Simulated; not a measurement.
# LiMg and its elements: formation energy from the elements

Is LiMg stable against its elements? A script is to give a formation energy from the elements; the system is LiMg and its elements.

All numbers are computed with an electronic-structure code through its Python package. Level of theory: DFT PBEsol, plane waves, PAW.

### 1 Starting point

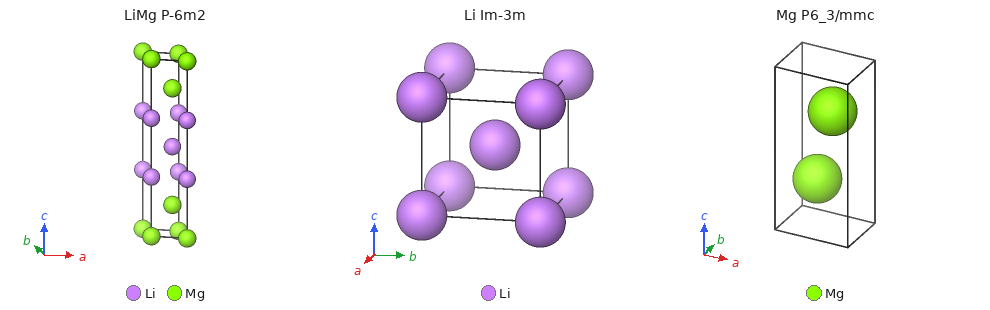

The starting structures, one conventional cell each, each at its own scale.

No structure file is read: the coordinates are typed or built in the script.

### 2 The code

File formation_limg.py:

```python
"""Is LiMg bound against its elements, after relaxing cells and atoms."""

from collections import Counter
import warnings

import dft as az
import numpy as np

XC = "PBEsol"
CUTOFF_EV = 450
K_SPACING = 0.15
FILLING = "cold"
SMEARING_WIDTH = 0.05


def ground_state(name, crystal):
    calc = (
        crystal.calculation()
        .functional(XC)
        .basis(CUTOFF_EV)
        .kpoints(spacing=K_SPACING)
        .occupations(FILLING, width=SMEARING_WIDTH)
        .stress()
    )
    calc = calc.relax(force_tolerance=0.02, cell=True)
    return calc.run()


def counts(outcome):
    return Counter(site.symbol for site in outcome.lattice.sites)

def formation_energy(outcome, mu):
    n = counts(outcome)
    return (outcome.report["energy_sigma0_ev"] - sum(k * mu[element] for element, k in n.items())) / sum(n.values())


def volume_per_atom(outcome):
    return abs(np.linalg.det(outcome.lattice.cell_ang)) / len(outcome.lattice.sites)

warnings.simplefilter("ignore")

phases = {}
limg = (
    az.Lattice.from_parameters(3.135932, 3.135932, 15.198304, alpha=90.0, beta=90.0, gamma=120.0)
    .atom("Li", [0.0, 0.0, 0.665998])
    .atom("Li", [2 / 3, 1 / 3, 0.5])
    .atom("Li", [0.0, 0.0, 0.334002])
    .atom("Mg", [0.0, 0.0, 0.0])
    .atom("Mg", [2 / 3, 1 / 3, 0.829254])
    .atom("Mg", [2 / 3, 1 / 3, 0.170746])
)
phases["LiMg"] = limg
li = (
    az.Lattice.bcc(3.5093)
    .space_group(229)
    .atom("Li", [0.0, 0.0, 0.0])
    .primitive()
)
phases["Li"] = li
mg = (
    az.Lattice.from_parameters(3.2093, 3.2093, 5.2103, alpha=90, beta=90, gamma=120)
    .space_group(194)
    .atom("Mg", [1 / 3, 2 / 3, 0.25])
)
phases["Mg"] = mg

done = {name: ground_state(name, crystal) for name, crystal in phases.items()}

# chemical potentials of the elements at zero temperature
references = {"Li": "Li", "Mg": "Mg"}
mu = {element: done[name].report["energy_sigma0_ev"] / len(done[name].lattice.sites) for element, name in references.items()}

target = done["LiMg"]
heat = formation_energy(target, mu)
for element, value in mu.items():
    print(f"mu({element}) = {value:.4f} eV from {references[element]}, {volume_per_atom(done[references[element]]):.2f} A^3/atom")
print(f"formation energy of LiMg: {heat:.4f} eV/atom = {96.4853 * heat:.1f} kJ/mol of atoms")
```

### 3 The calls as engine input

The engine receives this input (first run):

```yaml
crystal:
  lattice:
    a: 3.135932
    b: 3.135932
    c: 15.198304
    alpha: 90.0
    beta: 90.0
    gamma: 120.0
  atoms:
    - { symbol: Li, position: [0.0, 0.0, 0.665998] }
    - { symbol: Li, position: [0.6666666666666666, 0.3333333333333333, 0.5] }
    - { symbol: Li, position: [0.0, 0.0, 0.334002] }
    - { symbol: Mg, position: [0.0, 0.0, 0.0] }
    - { symbol: Mg, position: [0.6666666666666666, 0.3333333333333333, 0.829254] }
    - { symbol: Mg, position: [0.6666666666666666, 0.3333333333333333, 0.170746] }
basis:
  ecutwfc: 450.0
kpoints:
  mp_grid:
    kspacing: 0.15
hamiltonian:
  xc: pbesol
scf:
  occupations:
    method: cold
    width: 0.05
relax:
  f_tol: 0.02
  cell: {}
output:
  stress: true
```

### 4 Running it

Started as:

```bash
$ python formation_limg.py
```

The log of the run:

```text
mu(Li) = -202.9965 eV from Li, 20.17 A^3/atom
mu(Mg) = -1912.0485 eV from Mg, 22.51 A^3/atom
formation energy of LiMg: -0.0174 eV/atom = -1.7 kJ/mol of atoms
```

Wall time 61 s (1 thread of Arm Neoverse V2, shared host); peak memory 0.53 GiB.

### 5 Inputs of later runs

The engine's inputs for the other runs:

Run 2, against run 1:

```diff
@@ -3,6 +3,3 @@
-    a: 3.135932
-    b: 3.135932
-    c: 15.198304
-    alpha: 90.0
-    beta: 90.0
-    gamma: 120.0
+    bravais: bcc
+    a: 3.5093
+  space_group: 229
@@ -10,6 +7,2 @@
-    - { symbol: Li, position: [0.0, 0.0, 0.665998] }
-    - { symbol: Li, position: [0.6666666666666666, 0.3333333333333333, 0.5] }
-    - { symbol: Li, position: [0.0, 0.0, 0.334002] }
-    - { symbol: Mg, position: [0.0, 0.0, 0.0] }
-    - { symbol: Mg, position: [0.6666666666666666, 0.3333333333333333, 0.829254] }
-    - { symbol: Mg, position: [0.6666666666666666, 0.3333333333333333, 0.170746] }
+    - { symbol: Li, position: [0.0, 0.0, 0.0] }
+  reduce_to_primitive: true
```

Run 3, against run 1:

```diff
@@ -3,3 +3,3 @@
-    a: 3.135932
-    b: 3.135932
-    c: 15.198304
+    a: 3.2093
+    b: 3.2093
+    c: 5.2103
@@ -8,0 +9 @@
+  space_group: 194
@@ -10,6 +11 @@
-    - { symbol: Li, position: [0.0, 0.0, 0.665998] }
-    - { symbol: Li, position: [0.6666666666666666, 0.3333333333333333, 0.5] }
-    - { symbol: Li, position: [0.0, 0.0, 0.334002] }
-    - { symbol: Mg, position: [0.0, 0.0, 0.0] }
-    - { symbol: Mg, position: [0.6666666666666666, 0.3333333333333333, 0.829254] }
-    - { symbol: Mg, position: [0.6666666666666666, 0.3333333333333333, 0.170746] }
+    - { symbol: Mg, position: [0.3333333333333333, 0.6666666666666666, 0.25] }
```

### 6 The engine's runs

From the records of these 3 runs:

| run | system | space group at the end | energy (eV/atom) | from the elements (meV/atom) | final volume (Å³/atom) | pressure (GPa) | SCF cycles in all | CPU time (s) |
| --- | --- | --- | --- | --- | --- | --- | --- | --- |
| 1 | LiMg (6 atoms) | P-6m2 | -1057.5399 | -17.4 | 21.42 | -0.02 | 23 | 45 |
| 2 | Li (1 atom) | Im-3m | -202.9965 | 0.0 | 20.17 | 0.04 | 14 | 3.8 |
| 3 | Mg (2 atoms) | P6_3/mmc | -1912.0485 | 0.0 | 22.51 | 0.03 | 16 | 11 |

Energies are extrapolated to zero smearing width, as in the script. Totals carry meaning only in balanced differences at one level of theory.

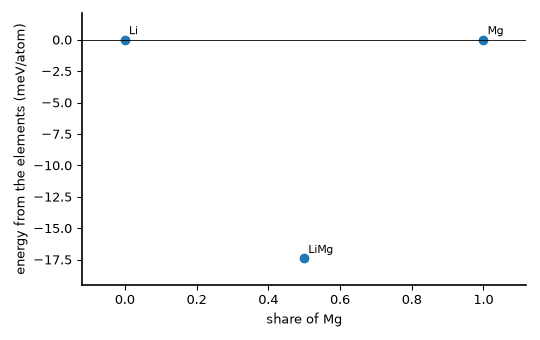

Energy from the elements against composition.

### 7 How the relaxation of run 1 went

Relaxation path:

| step | E - E(step 1) (eV/cell) | largest force component (eV/Å) | pressure (GPa) | volume (Å³) |
| --- | --- | --- | --- | --- |
| 1 | 0.0000 | 0.0514 | -0.11 | 129.44 |
| 2 | -0.0027 | 0.0172 | -0.05 | 128.56 |
| 3 | -0.0029 | 0.0012 | -0.02 | 128.50 |
| 4 | -0.0029 | 0.0012 | -0.02 | 128.50 |

Step 1 is the start. Step 4 repeats the geometry before it on a plane-wave basis chosen anew for that cell, so its energy need not be comparable with the rows above.

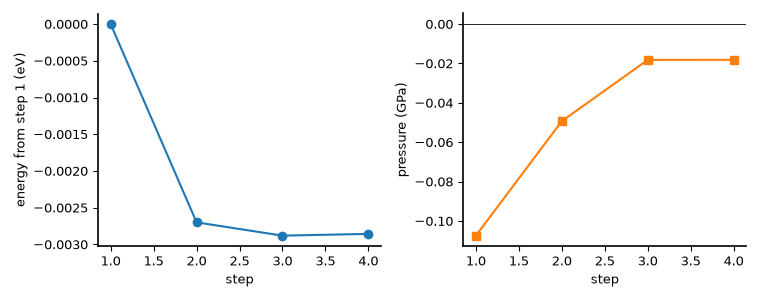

Energy and pressure along the relaxation.

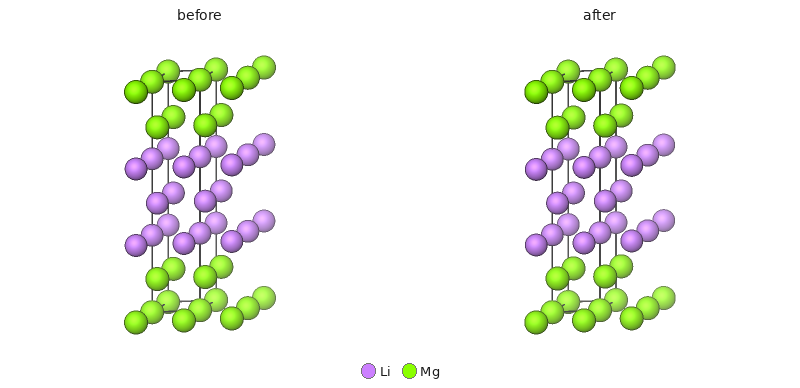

The structure before (left) and after (right) the relaxation, drawn at the same scale. The change is too small to see at this scale.

|  | before | after | change |
| --- | --- | --- | --- |
| a (Å) | 3.136 | 3.125 | -0.4 % |
| b (Å) | 3.136 | 3.125 | -0.4 % |
| c (Å) | 15.198 | 15.198 | 0.0 % |
| volume (Å³/atom) | 21.57 | 21.42 | -0.7 % |
| shortest distance (Å) | 3.072 | 3.068 | -0.1 % |
| space group (0.01 Å) | P-6m2 | P-6m2 | same |

Forces and stress were held to the start's 12 operations: a distortion of lower symmetry was not tested.

### 8 Path of the relaxation of run 2

Step by step:

```csv
step,energy from step 1 (eV/cell),largest force component (eV/Å),pressure (GPa),volume (Å³)
1,0.0000,0.0000,-0.81,21.61
2,-0.0024,0.0000,-0.49,21.02
3,-0.0037,0.0000,0.04,20.17
4,-0.0036,0.0000,0.04,20.17
```

Step 1 is the start. Step 4 repeats the geometry before it on a plane-wave basis chosen anew for that cell, so its energy need not be comparable with the rows above.

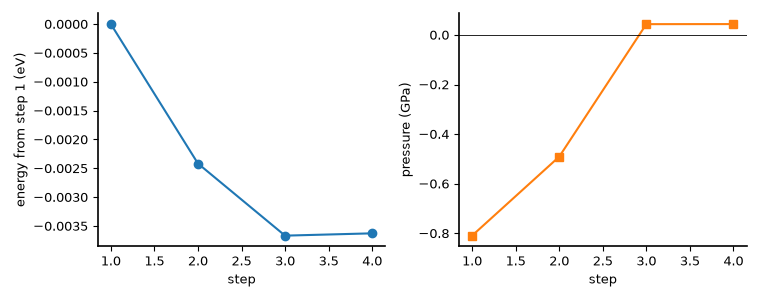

Energy and pressure along the relaxation.

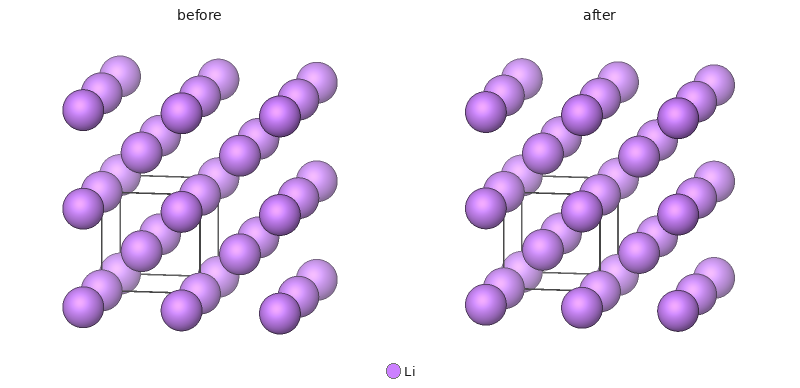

The structure before (left) and after (right) the relaxation, drawn at the same scale. The change is too small to see at this scale.

Lengths and angles in the start's conventional setting:

|  | before | after | change |
| --- | --- | --- | --- |
| a (Å) | 3.509 | 3.430 | -2.3 % |
| b (Å) | 3.509 | 3.430 | -2.3 % |
| c (Å) | 3.509 | 3.430 | -2.3 % |
| volume (Å³/atom) | 21.61 | 20.17 | -6.6 % |
| shortest distance (Å) | 3.039 | 2.970 | -2.3 % |
| space group (0.01 Å) | Im-3m | Im-3m | same |

The run keeps the 48 symmetry operations of the start, so it could not have lowered the symmetry.

### 9 What came out

```
                                quantity            value
                        formation energy  -0.0174 eV/atom
                           runs compared                3
energy of LiMg (run 1) from the elements     -17 meV/atom
```

What this shows: The formation energy is negative: it is stable against its elements at zero temperature, which says nothing yet of competing compounds. The formation energy is -0.017 eV an atom (-1.7 kJ per mole of atoms), so LiMg lies below the reference phases, by an amount within the functional's error. In run 1, over 2 moves the cell shrank by 0.7 % in volume, and the space group stayed P-6m2. In run 2, the volume shrank by 6.6 % over 2 moves, and the space group stayed Im-3m. Caveats:
- The compound is the structure given, not necessarily its lowest; energies are at zero temperature, with no correction for gases. A semilocal functional's error on such energies is often 0.05 to 0.1 eV an atom, and 0.1 to 0.3 eV against gases such as O2 or F2. Whether this is the phase that is stable at ambient conditions was not tested.
